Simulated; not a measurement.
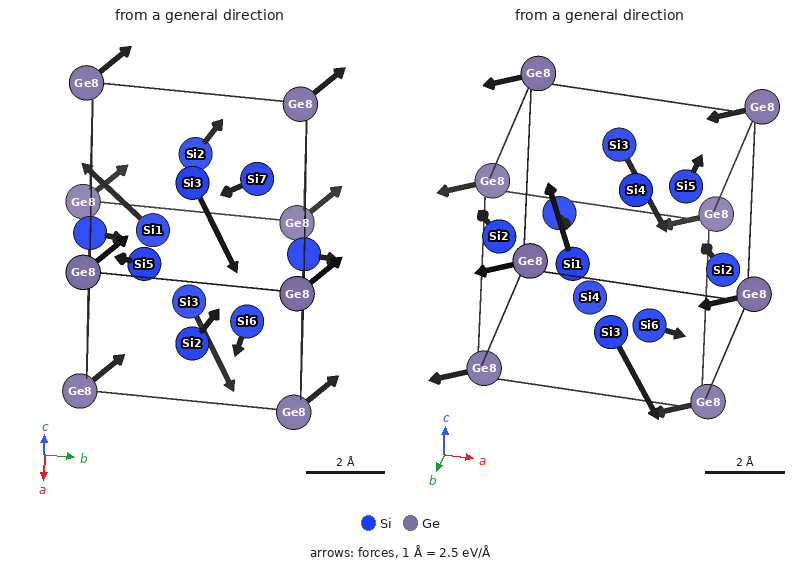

Shown here is a spheres-only view of the crystal, taken from two general directions. The simulation cell is drawn as a box. The arrows are the computed forces on the atoms.

System: Si7Ge. The calculation used an electronic-structure code, DFT r2SCAN, scalar-relativistic, plane waves, PAW, with a cutoff energy of 500 eV, a 6×6×6 k-point grid, Gaussian smearing of 0.05 eV, no spin polarisation.

Q: Judging by the arrows, is the geometry relaxed?

A: No. The atoms still feel forces of up to about 5.6 eV/Å, far above a usual threshold of 0.01 to 0.03 eV/Å.

Q: List the mean force on each species.

A: Mean magnitudes: about Si 2.8 eV/Å, Ge 3 eV/Å.

The initial geometry was a structure listed in the Materials Project. The cell was then strained or its atoms displaced on purpose. A calculation with the program used it as input.

Run time: the r2SCAN single point behind this (8 atoms in its input) took 69 s on 2 threads of Arm Neoverse V2, with a peak memory of 1.1 GiB. The host was shared, and the program was a development build.
